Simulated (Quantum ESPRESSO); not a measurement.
# Lattice vibrations of Zr along high-symmetry lines

Zirconium (Zr), hexagonal, space group P6₃/mmc (No. 194), a = 3.229 Å and c = 5.159 Å. The phonons were computed with PBE in Quantum ESPRESSO from force constants that density-functional perturbation theory gave on 3 × 3 × 2 wavevectors (a plane-wave cutoff of 789 eV and 15 × 15 × 8 k-points), at the computed lattice constants. The density of states is smoothed a little.

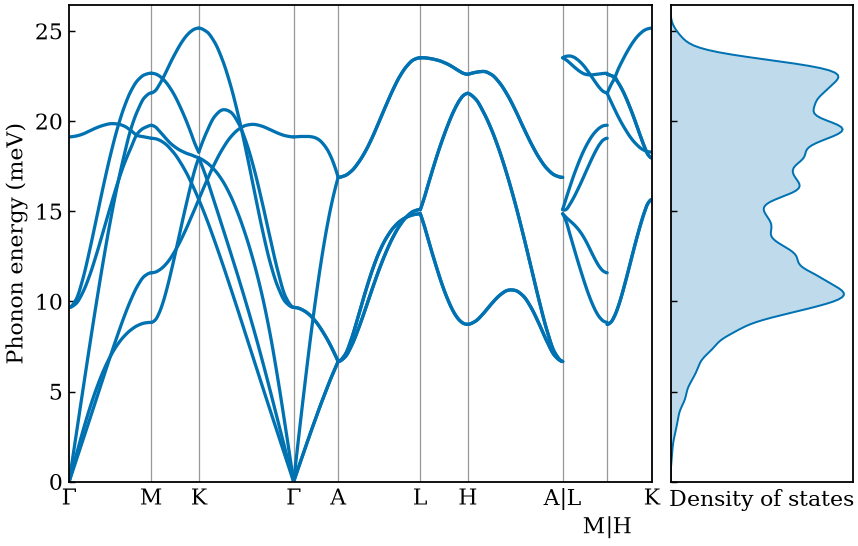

Six branches are drawn, three for each of the two atoms of the primitive cell. The top of the dispersion is 25.2 meV, reached at K. Half of the modes lie below 16.2 meV. Along Γ–A, for example, the two lowest branches coincide: they are the transverse acoustic pair, which reaches 6.7 meV at A. Next to Γ, towards M, the slopes of the three acoustic branches are 1.9, 2.3 and 4.1 km/s; these are the speeds of sound in that direction.

| point | frequencies (meV) |
| --- | --- |
| Γ | 0.0 (3×), 9.7 (2×), 19.1 |
| M | 8.8, 11.6, 19.1, 19.8, 21.6, 22.7 |
| K | 15.7 (2×), 18.0 (2×), 18.3, 25.2 |
| A | 6.7 (4×), 16.9 (2×) |
| L | 14.9 (2×), 15.1 (2×), 23.5 (2×) |
| H | 8.7 (2×), 21.5 (2×), 22.6 (2×) |

Measured cost of this study's runs, whether or not they are used above (PBE, Zr, 2 atoms, k-mesh 15×15×8, cutoff 58 Ry, q-mesh 3×3×2), on shared hosts:

| program | run | hardware | wall time |
| --- | --- | --- | --- |
| Quantum ESPRESSO's ph.x | phonons by linear response | 8 MPI ranks of Intel Xeon at 2.70GHz | 48 min |
| Quantum ESPRESSO's matdyn.x | phonon dispersion | 1 thread of Intel Xeon at 2.70GHz | 0.62 s |

Each time is that of one step. Some steps read the files of earlier runs, which need not all be listed here.

[This study's Quantum ESPRESSO runs used version 7.5.]
